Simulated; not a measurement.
# HfS₂: from ε₂ to the dielectric constant ε∞

HfS₂, trigonal, space group P3̄m1 (No. 164), a = 3.640 Å and c = 6.056 Å. The program computed the response with PBE, from independent transitions between the bands, on a mesh of 12 × 12 × 6 k-points, with Gaussian lines of 0.25 eV full width. The field points along the optic axis.

All transitions between bands add to the electrons' share of the dielectric constant, ε∞, each weighted by the inverse of its energy.

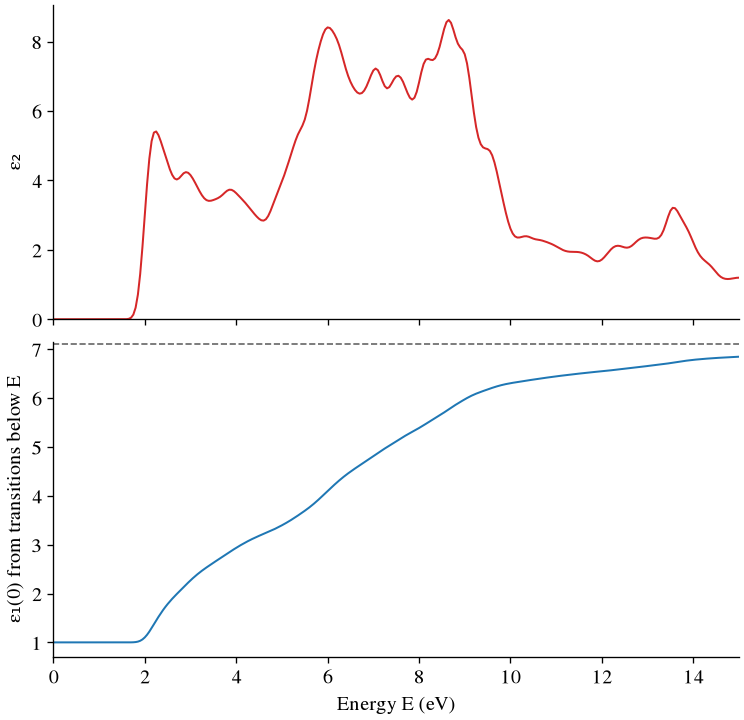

The lower curve adds up the transitions by ε₁(0) = 1 + (2/π) ∫ ε₂(E)/E dE, from zero to the energy on the axis. The dashed line marks where the run's own curve of ε₁ starts, 7.11. Half of what exceeds 1 is reached at 6.0 eV; transitions above 8 eV add 1.72. The integral ends at 6.85, so a small part comes from transitions beyond the plot. Weighted with E instead of 1/E, the same integral counts electrons: up to 15 eV it comes to 13.2 electrons for each HfS₂.

Without local fields ε∞ as a rule comes out larger than with them. The attraction between electron and hole is left out; it would move strength to lower energies. Two errors of the gap work against each other: PBE as a rule makes it too small, and leaving out spin–orbit coupling, which is sizeable for Hf, as a rule makes it too large.

Measured cost: 37 s on 4 threads of Arm Neoverse V2, shared host (SCF and optical response, PBE, HfS2, 3 atoms, k-mesh 7×7×4, cutoff 420 eV, dense mesh 12×12×6).
